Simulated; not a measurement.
# LiAsF6: a trial structure relaxed, part 2 of 4

Where does LiAsF6 go from the start given, structure listed in a database for this formula (R-3, No. 148)?

DFT PBE, scalar-relativistic, plane waves, PAW. The steps go on from the part before.

## (3) Rough relaxation on the coarse mesh

File input.yaml:

```yaml
crystal:
  lattice:
    - [2.4431453124, 1.4105506038, 4.3240290862]
    - [-2.4431453124, 1.4105506038, 4.3240290862]
    - [0.0, -2.8211012076, 4.3240290862]
  atoms:
    - { symbol: Li, position: [0.5, 0.5, 0.5] }
    - { symbol: As, position: [0.0, 0.0, 0.0] }
    - { symbol: F, position: [0.88810436, 0.64998616, 0.22922947] }
    - { symbol: F, position: [0.22922947, 0.88810436, 0.64998616] }
    - { symbol: F, position: [0.64998616, 0.22922947, 0.88810436] }
    - { symbol: F, position: [0.77077053, 0.11189564, 0.35001384] }
    - { symbol: F, position: [0.35001384, 0.77077053, 0.11189564] }
    - { symbol: F, position: [0.11189564, 0.35001384, 0.77077053] }
basis:
  ecutwfc: 420
kpoints:
  mp_grid: { grid: [6, 6, 6] }
hamiltonian:
  xc: pbe
scf:
  occupations: { method: gaussian, width: 0.1 }
  lower_state_search: "off"
output:
  forces: true
  stress: true
  eigenvalues: true
relax:
  adjacent_minimum: "off"
  f_tol: 0.04
  max_steps: 70
  cell: { stress_tol: 0.4 }
```

Started as:

```console
dft run input.yaml --threads 1 --pin off --max-ram 2560MiB --backend cpu --events-out ev --progress --plain --runs-dir out
```

Output:

```text
Warning: RAYON_NUM_THREADS=1 ignored (pool sized by the plan → 1); use --threads N
Engine: dft, aarch64-unknown-linux-gnu
Pseudopotentials: kind: paw
Pseudopotential: Li, paw, valence charge 3, recommended cutoff 420 eV (normal), Li.paw
Pseudopotential: As, paw, valence charge 15, recommended cutoff 420 eV (normal), As.paw
Pseudopotential: F, paw, valence charge 7, recommended cutoff 420 eV (normal), F.paw
Functional definition: PBE
  parameter kappa = 0.804
  parameter beta = 0.06672455060314922
  exchange = pbe_x(kappa = kappa, mu = beta*pi^2/3)
  correlation = pbe_c(beta = beta)
Crystal: 8 atoms, lattice volume = 89.408 Å³
Basis set: ecut = 420 eV, 1779 PW (Γ), exchange–correlation on 72×72×72 points (8 copies of the dense FFT grid, shifted against one another)
Bands: 38, of which v1, the nominal top of the filled ones, is band 30 counted from 1 (29 counted from 0)
Symmetry: 6 space group operations
Space group: R-3 (ITA 148), of the structure as read, at distance tolerance 4.5e-5 Å
k-points: 40 of 216
Non-local potential: Li, projectors of the file, l = 0: 3, l = 1: 2, l = 2: 1
Non-local potential: As, projectors of the file, l = 0: 2, l = 1: 2, l = 2: 3, l = 3: 1
Non-local potential: F, projectors of the file, l = 0: 2, l = 1: 2, l = 2: 1
PAW form: soft (Blöchl's): semilocal exchange-correlation on the pseudo side does not see the compensation charge
PAW one-centre angular grid: Li, 110 points (default); XC on 64 Gauss nodes
PAW one-centre angular grid: As, 590 points (default); XC on 64 Gauss nodes
PAW one-centre angular grid: F, 110 points (default); XC on 64 Gauss nodes
Initial density: superposition of atomic densities (neutral atoms: chi_scale 0, normalization atom), corrected by the library's trained network
Initial wavefunctions: pseudopotential atomic-orbital guess
Functional: x = pbe(κ = 0.804, μ = 0.2195149727645171), c = pbe(β = 0.06672455060314922)
SCF iter   1: F=—  HF=-9913.160397 eV  |F-HF|=—  |Δ(HF+E_count)|=         —  Δρ=1.43e-3  dr2=3.94e-4  ethr=1.77e-3  ⟨swp⟩=5.3  Hψ=6600  notcnv=0  defer=60
preconditioner: auto → Resta (q_TF=auto, 2.553 Å⁻¹)  ε∞=2.9  [insulator: Δε(μ)=5.801 eV  Ē_g=19.603 eV  σ=0.100 eV  W_gap=1.00  n_scr=20 (ndim 8)  ℏωp=27.2 eV  f_vac=0.157  D(μ)=0.00/eV (n_scr^D=0)  ε∞_Penn≈2.9]
SCF iter   2: F=—  HF=-9913.160848 eV  |F-HF|=—  |Δ(HF+E_count)|=   4.51e-4  Δρ=7.05e-4  dr2=1.09e-4  ethr=6.57e-7  ⟨swp⟩=2.1  Hψ=2858  notcnv=0  defer=87
SCF iter   3: F=—  HF=-9913.161197 eV  |F-HF|=—  |Δ(HF+E_count)|=   3.49e-4  Δρ=1.82e-4  dr2=1.72e-5  ethr=1.82e-7  ⟨swp⟩=2.0  Hψ=2573  notcnv=0  defer=87
SCF iter   4: F=—  HF=-9913.161190 eV  |F-HF|=—  |Δ(HF+E_count)|=   7.16e-6  Δρ=4.01e-5  dr2=1.19e-6  ethr=2.87e-8  ⟨swp⟩=2.0  Hψ=2093  notcnv=0  defer=87
SCF iter   5: F=—  HF=-9913.161191 eV  |F-HF|=—  |Δ(HF+E_count)|=   9.52e-7  Δρ=1.30e-5  dr2=1.00e-7  ethr=1.98e-9  ⟨swp⟩=2.0  Hψ=2385  notcnv=0  defer=87
SCF iter   6: F=-9913.161191 eV  HF=-9913.161191 eV  |F-HF|=8.22e-9  |Δ(HF+E_count)|=   2.21e-9  Δρ=5.95e-6  dr2=2.37e-8  ethr=1.67e-10  ⟨swp⟩=9.4  Hψ=6908  notcnv=0
SCF 1 converged in 6 iterations: F = -9913.161191 eV  dr2 = 2.37e-8
relax step   1: F+E_penalty+E_count = -9913.16119099 eV  Δ(F+E_penalty+E_count) = +0.000e0 eV  max|allowed force component| = 3.565e-1 eV/Å  Δτ_max = 0.0000 Å  P = +6.633 GPa  Ω = 89.408 Å³  (6 SCF iters, dr2 threshold 1.00e-7 eV, accepted)
Crystal: 8 atoms, lattice volume = 94.321 Å³
Basis set: ecut = 420 eV, 1863 PW (Γ), exchange–correlation on 72×72×72 points (8 copies of the dense FFT grid, shifted against one another)
Initial density: handed on by an earlier stage of this run
Initial wavefunctions: those handed on with the density
iter 1 solved again at ethr=4.43e-5 eV; its pass at ethr=3.10e-3 eV (dr2=2.66e-2 eV) is discarded
SCF iter   1: F=—  HF=-9913.233903 eV  |F-HF|=—  |Δ(HF+E_count)|=         —  Δρ=1.17e-2  dr2=2.61e-2  ethr=4.43e-5  ⟨swp⟩=1.9  Hψ=6978  notcnv=0
preconditioner: auto → Resta (q_TF=auto, 2.530 Å⁻¹)  ε∞=2.9  [insulator: Δε(μ)=5.546 eV  Ē_g=19.230 eV  σ=0.100 eV  W_gap=1.00  n_scr=26 (ndim 8)  ℏωp=26.5 eV  f_vac=0.198  D(μ)=0.00/eV (n_scr^D=0)  ε∞_Penn≈2.9]
SCF iter   2: F=—  HF=-9913.232365 eV  |F-HF|=—  |Δ(HF+E_count)|=   1.54e-3  Δρ=5.88e-3  dr2=7.18e-3  ethr=4.35e-5  ⟨swp⟩=1.0  Hψ=1520  notcnv=0
SCF iter   3: F=—  HF=-9913.232436 eV  |F-HF|=—  |Δ(HF+E_count)|=   7.05e-5  Δρ=6.43e-4  dr2=3.39e-4  ethr=1.20e-5  ⟨swp⟩=2.0  Hψ=2621  notcnv=0
SCF iter   4: F=—  HF=-9913.232338 eV  |F-HF|=—  |Δ(HF+E_count)|=   9.75e-5  Δρ=2.30e-4  dr2=4.21e-5  ethr=5.65e-7  ⟨swp⟩=2.0  Hψ=2680  notcnv=0
SCF iter   5: F=—  HF=-9913.232352 eV  |F-HF|=—  |Δ(HF+E_count)|=   1.33e-5  Δρ=4.01e-5  dr2=1.94e-6  ethr=7.01e-8  ⟨swp⟩=2.0  Hψ=2305  notcnv=0
SCF iter   6: F=-9913.232353 eV  HF=-9913.232353 eV  |F-HF|=3.32e-8  |Δ(HF+E_count)|=   1.06e-6  Δρ=1.03e-5  dr2=7.85e-8  ethr=1.33e-9  ⟨swp⟩=6.1  Hψ=6928  notcnv=0
SCF 2 converged in 6 iterations: F = -9913.232353 eV  dr2 = 7.85e-8
relax step   2: F+E_penalty+E_count = -9913.23235273 eV  Δ(F+E_penalty+E_count) = -7.116e-2 eV  max|allowed force component| = 1.425e-1 eV/Å  Δτ_max = 0.0444 Å  P = +2.581 GPa  Ω = 94.321 Å³  energy of the carried Pulay correction = -2.355e-2 eV  (6 SCF iters, dr2 threshold 8.00e-7 eV, accepted)
Crystal: 8 atoms, lattice volume = 97.367 Å³
Basis set: ecut = 420 eV, 1905 PW (Γ), exchange–correlation on 72×72×72 points (8 copies of the dense FFT grid, shifted against one another)
iter 1 solved again at ethr=1.33e-5 eV; its pass at ethr=3.10e-3 eV (dr2=7.98e-3 eV) is discarded
SCF iter   1: F=—  HF=-9913.236646 eV  |F-HF|=—  |Δ(HF+E_count)|=         —  Δρ=5.91e-3  dr2=7.82e-3  ethr=1.33e-5  ⟨swp⟩=2.0  Hψ=7196  notcnv=0
preconditioner: auto → Resta (q_TF=auto, 2.517 Å⁻¹)  ε∞=2.9  [insulator: Δε(μ)=5.354 eV  Ē_g=18.989 eV  σ=0.100 eV  W_gap=1.00  n_scr=26 (ndim 8)  ℏωp=26.1 eV  f_vac=0.213  D(μ)=0.00/eV (n_scr^D=0)  ε∞_Penn≈2.9]
SCF iter   2: F=—  HF=-9913.235756 eV  |F-HF|=—  |Δ(HF+E_count)|=   8.90e-4  Δρ=2.93e-3  dr2=2.12e-3  ethr=1.30e-5  ⟨swp⟩=2.0  Hψ=2675  notcnv=0
SCF iter   3: F=—  HF=-9913.235629 eV  |F-HF|=—  |Δ(HF+E_count)|=   1.27e-4  Δρ=4.43e-4  dr2=1.60e-4  ethr=3.54e-6  ⟨swp⟩=2.0  Hψ=2539  notcnv=0
SCF iter   4: F=—  HF=-9913.235597 eV  |F-HF|=—  |Δ(HF+E_count)|=   3.21e-5  Δρ=1.49e-4  dr2=1.61e-5  ethr=2.67e-7  ⟨swp⟩=2.1  Hψ=2572  notcnv=0
SCF iter   5: F=—  HF=-9913.235600 eV  |F-HF|=—  |Δ(HF+E_count)|=   3.17e-6  Δρ=5.32e-5  dr2=2.45e-6  ethr=2.69e-8  ⟨swp⟩=2.0  Hψ=2491  notcnv=0
SCF iter   6: F=-9913.235599 eV  HF=-9913.235599 eV  |F-HF|=1.21e-9  |Δ(HF+E_count)|=   4.01e-7  Δρ=1.60e-5  dr2=2.11e-7  ethr=1.33e-9  ⟨swp⟩=6.2  Hψ=6817  notcnv=0
SCF 3 converged in 6 iterations: F = -9913.235599 eV  dr2 = 2.11e-7
relax step   3: F+E_penalty+E_count = -9913.23559938 eV  Δ(F+E_penalty+E_count) = -3.247e-3 eV  max|allowed force component| = 1.716e-2 eV/Å  Δτ_max = 0.0201 Å  P = +0.127 GPa  Ω = 97.367 Å³  energy of the carried Pulay correction = -3.753e-2 eV  (6 SCF iters, dr2 threshold 8.00e-7 eV, accepted)
[... 10 lines left out ...]
relax step   4: F+E_penalty+E_count = -9913.30306810 eV  Δ(F+E_penalty+E_count) = -6.747e-2 eV  max|allowed force component| = 1.795e-2 eV/Å  Δτ_max = 0.0000 Å  P = +1.439 GPa  Ω = 97.367 Å³  stress off target by 1.51e0 GPa  SCF on the basis re-selected at this cell (its energy is not comparable with the rows above)  (6 SCF iters)
[... 12 lines left out ...]
relax step   5: F+E_penalty+E_count = -9913.30481682 eV  Δ(F+E_penalty+E_count) = -1.749e-3 eV  max|allowed force component| = 1.878e-2 eV/Å  Δτ_max = 0.0225 Å  P = +0.439 GPa  Ω = 100.124 Å³  energy of the carried Pulay correction = -1.440e-2 eV  (6 SCF iters, dr2 threshold 8.00e-7 eV, accepted)
[... 11 lines left out ...]
relax step   6: F+E_penalty+E_count = -9913.29414017 eV  Δ(F+E_penalty+E_count) = +1.068e-2 eV  max|allowed force component| = 1.259e-2 eV/Å  Δτ_max = 0.0262 Å  P = -0.081 GPa  Ω = 102.469 Å³  energy of the carried Pulay correction = -2.963e-2 eV  (6 SCF iters, dr2 threshold 5.61e-7 eV, accepted)
iter 1 solved again at ethr=1.53e-7 eV; its pass at ethr=3.10e-3 eV (dr2=9.16e-5 eV) is discarded
SCF iter   1: F=—  HF=-9913.325391 eV  |F-HF|=—  |Δ(HF+E_count)|=         —  Δρ=7.63e-4  dr2=8.15e-5  ethr=1.53e-7  ⟨swp⟩=2.2  Hψ=10051  notcnv=0
preconditioner: auto → Resta (q_TF=auto, 2.495 Å⁻¹)  ε∞=2.8  [insulator: Δε(μ)=5.228 eV  Ē_g=18.725 eV  σ=0.100 eV  W_gap=1.00  n_scr=26 (ndim 8)  ℏωp=25.4 eV  f_vac=0.238  D(μ)=0.00/eV (n_scr^D=0)  ε∞_Penn≈2.8]
SCF iter   2: F=—  HF=-9913.326809 eV  |F-HF|=—  |Δ(HF+E_count)|=   1.42e-3  Δρ=3.28e-4  dr2=1.87e-5  ethr=1.36e-7  ⟨swp⟩=2.0  Hψ=2329  notcnv=0
SCF iter   3: F=—  HF=-9913.327258 eV  |F-HF|=—  |Δ(HF+E_count)|=   4.49e-4  Δρ=1.26e-4  dr2=1.95e-6  ethr=3.12e-8  ⟨swp⟩=2.1  Hψ=2091  notcnv=0
SCF iter   4: F=—  HF=-9913.327322 eV  |F-HF|=—  |Δ(HF+E_count)|=   6.40e-5  Δρ=6.16e-6  dr2=1.96e-8  ethr=3.25e-9  ⟨swp⟩=2.0  Hψ=2680  notcnv=0
SCF iter   5: F=-9913.327322 eV  HF=-9913.327322 eV  |F-HF|=2.08e-9  |Δ(HF+E_count)|=   5.56e-9  Δρ=1.89e-6  dr2=4.29e-9  ethr=8.53e-12  ⟨swp⟩=5.4  Hψ=6083  notcnv=0
SCF 7 converged in 5 iterations: F = -9913.327322 eV  dr2 = 4.29e-9
relax step   7: F+E_penalty+E_count = -9913.32732221 eV  Δ(F+E_penalty+E_count) = -3.318e-2 eV  max|allowed force component| = 1.161e-2 eV/Å  Δτ_max = 0.0000 Å  P = +0.120 GPa  Ω = 102.469 Å³  stress off target by 1.81e-1 GPa  SCF on the basis re-selected at this cell (its energy is not comparable with the rows above)  (5 SCF iters)
basis re-selected at this cell: Δ(F+E_penalty+E_count) = -3.318e-2 eV, ΔP = +0.200 GPa vs the last step (what re-selecting the basis moved, of the pressure what is left beyond the Pulay correction that the steps carried, after the strain that the cell walked since its last selection, with what the two solves' SCF thresholds leave and, on support functions, any second-order correction that the steps lacked; it is no measure of the basis error at this ecutwfc). This SCF's stress stands 1.81e-1 GPa from its target on what of the cell is left free (relax.cell.stress_tol is 4.00e-1 GPa) and its largest allowed force component is 1.16e-2 eV/Å (relax.f_tol is 4.00e-2 eV/Å): within both
SCF converged after 5 iterations
Free energy (F): -9913.327322 eV
Harris-Foulkes:  -9913.327322 eV  (|F-HF|=2.08e-9)
Internal energy: -9913.327322 eV  (E = F + TS)
E sigma→0 (E₀):  -9913.327322 eV
Fermi energy:    2.117169 eV
--- Per-component energies (eV) ---
  E_band       = -785.023560
  E_kinetic    = 1362.064738
  E_local      = -6925.185934  (includes V_loc(G=0)·N_el)
  E_nonlocal   = -254.585872
  E_hartree    = 2964.013040
  E_xc         = -564.514869
  E_vxc        = -701.885785  (∫ρ·V_xc dr)
  E_paw        = -3069.463825  (= ΣΔE_a)
  E_vpaw       = -193.473530  (= ΣTr[D̂ρ^β])
  E_aug_tail   = 0.012338  (compensation charges beyond the density's cutoff)
  E_ewald      = -3425.666937
  E_smearing   = -0.000000  (= −TS)
  E_closure    = -0.000000  (closes the sum)
  Σ components = -9913.327322   (vs F -9913.327322, Δ=0.00e0)
--- Forces (eV/Å), atoms counted from 1 ---
  atom   1  Li    -0.00000000     0.00000000    -0.00000000
  atom   2  As    -0.00000000     0.00000000    -0.00000000
  atom   3  F     -0.00992240     0.00603644     0.00297528
  atom   4  F     -0.00026651    -0.01161126     0.00297528
  atom   5  F      0.01018890     0.00557483     0.00297528
  atom   6  F      0.00026651     0.01161126    -0.00297528
  atom   7  F     -0.01018890    -0.00557483    -0.00297528
  atom   8  F      0.00992240    -0.00603644    -0.00297528
  max |Σ_I F_I| component: 6.07e-18 eV/Å
--- Stress (GPa, compression-positive) ---
        0.180709       0.000000       0.000000
       -0.000000       0.180709       0.000000
       -0.000000       0.000000      -0.001929
  P = ⅓ Tr σ = 0.1198 GPa (1.198 kbar)
--- Band table (eV; the first three rows and the last of 40) ---
  k-point 0: bands = ["-41.6611", "-35.5932", "-35.5932", "-35.4568", "-35.4568", "-35.4544", "-22.6622", "-21.1223", "-21.1050", "-21.1050", "-20.3781", "-20.3781", "-9.0531", "-5.1545", "-5.1545", "-5.0206", "-2.9053", "-2.7878", "-2.7878", "-2.2038", "-2.2038", "-1.4583", "-1.1680", "-1.1680", "-1.0400", "-1.0115", "-1.0115", "-0.7572", "-0.4975", "-0.4975", "4.7304", "10.1301", "10.7389", "10.9231", "10.9231", "13.6677", "15.5888", "15.5888"]
  k-point 1: bands = ["-41.6611", "-35.5932", "-35.5931", "-35.4568", "-35.4568", "-35.4544", "-22.6389", "-21.1395", "-21.1132", "-21.1004", "-20.3899", "-20.3830", "-9.0093", "-5.1693", "-5.0737", "-4.9800", "-2.8299", "-2.7842", "-2.6946", "-2.3101", "-2.2858", "-1.4181", "-1.2985", "-1.1900", "-1.1544", "-1.0717", "-1.0295", "-0.7113", "-0.5173", "-0.5051", "4.8916", "10.0124", "10.9238", "10.9535", "11.3054", "13.5084", "15.1385", "15.2610"]
  k-point 2: bands = ["-41.6610", "-35.5932", "-35.5931", "-35.4568", "-35.4568", "-35.4543", "-22.5893", "-21.2056", "-21.1054", "-21.0856", "-20.4145", "-20.3931", "-8.9190", "-5.2174", "-4.9194", "-4.8327", "-2.8607", "-2.7018", "-2.4986", "-2.4563", "-2.3339", "-1.6827", "-1.4580", "-1.3927", "-1.1888", "-1.0578", "-1.0271", "-0.6625", "-0.5747", "-0.5279", "5.1873", "10.0192", "11.0592", "11.3594", "11.7585", "13.1910", "14.4910", "14.8771"]
  k-point 39: bands = ["-41.6610", "-35.5931", "-35.5931", "-35.4568", "-35.4568", "-35.4544", "-22.5756", "-21.2456", "-21.0844", "-21.0844", "-20.4068", "-20.4068", "-8.8391", "-5.1101", "-4.8304", "-4.8304", "-2.8268", "-2.8268", "-2.6065", "-2.2308", "-2.2308", "-1.8859", "-1.5167", "-1.5167", "-1.3870", "-1.0205", "-1.0205", "-0.7789", "-0.6003", "-0.6003", "5.3906", "9.8572", "11.5843", "11.7065", "11.7065", "13.4206", "14.5874", "14.5874"]
--- Relaxed structure (5 steps of the walk, 5 accepted, 2 SCFs on fresh bases) ---
  F+E_penalty+E_count = -9913.32732221 eV   max|allowed force component| = 1.161e-2 eV/Å   (the final SCF, on the basis selected at the relaxed cell)
  cell:  # Å, volume = 102.4693 Å³
    - [2.5774449301062097, 1.4880885242182562, 4.452709780169239]
    - [-2.5774449301062097, 1.4880885242182562, 4.452709780169239]
    - [2.861445856504044e-18, -2.9761770484365124, 4.452709780169239]
  atoms:
    - { symbol: Li, position: [0.5, 0.5, 0.5] }
    - { symbol: As, position: [-5.1341218234307585e-20, -2.2885045879832666e-19, 1.6735918495353021e-19] }
    - { symbol: F, position: [0.8686381955039749, 0.6757513253969154, 0.22674139669510823] }
    - { symbol: F, position: [0.22674139669510818, 0.8686381955039749, 0.6757513253969154] }
    - { symbol: F, position: [0.6757513253969153, 0.2267413966951083, 0.8686381955039748] }
    - { symbol: F, position: [0.7732586033048917, 0.13136180449602508, 0.3242486746030847] }
    - { symbol: F, position: [0.3242486746030846, 0.7732586033048916, 0.13136180449602508] }
    - { symbol: F, position: [0.13136180449602514, 0.3242486746030846, 0.7732586033048916] }
```

Wall time 71 s (1 thread of Arm Neoverse V1, shared host); peak memory 0.39 GiB.

Relaxation path:

| step | energy from step 1 (eV/cell) | largest force component (eV/Å) | pressure (GPa) | volume (Å³) |
| --- | --- | --- | --- | --- |
| 1 | 0.0000 | 0.3565 | 6.63 | 89.41 |
| 2 | -0.0712 | 0.1425 | 2.58 | 94.32 |
| 3 | -0.0744 | 0.0172 | 0.13 | 97.37 |
| 4 | -0.1419 | 0.0179 | 1.44 | 97.37 |
| 5 | -0.1436 | 0.0188 | 0.44 | 100.12 |
| 6 | -0.1329 | 0.0126 | -0.08 | 102.47 |
| 7 | -0.1661 | 0.0116 | 0.12 | 102.47 |

Step 1 is the start. Steps 4, 7 each repeat the geometry before them on a plane-wave basis chosen anew, so the energy can jump there without any move. The walk judges its steps with a correction for the finite basis (Pulay term) that this column leaves out, so accepted steps can climb here and lower ones be refused.

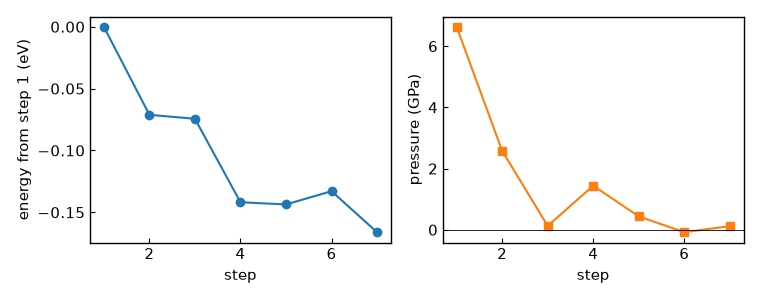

Energy and pressure along the relaxation.

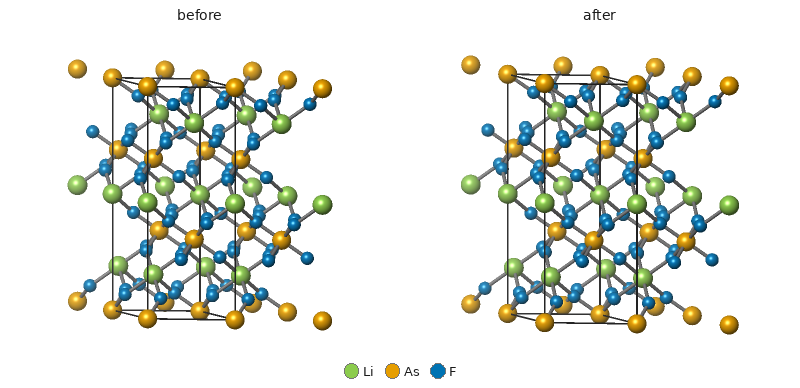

Before and after, at one scale.

Lengths and angles in the start's conventional setting:

|  | before | after | change |
| --- | --- | --- | --- |
| a (Å) | 4.886 | 5.155 | +5.5 % |
| b (Å) | 4.886 | 5.155 | +5.5 % |
| c (Å) | 12.972 | 13.358 | +3.0 % |
| volume (Å³/atom) | 11.18 | 12.81 | +14.6 % |
| shortest distance (Å) | 1.742 | 1.765 | +1.3 % |
| space group (0.01 Å) | R-3 | R-3 | same |

Forces and stress were held to the start's 6 operations: a distortion of lower symmetry was not tested.

(Continued in part 3 of 4.)
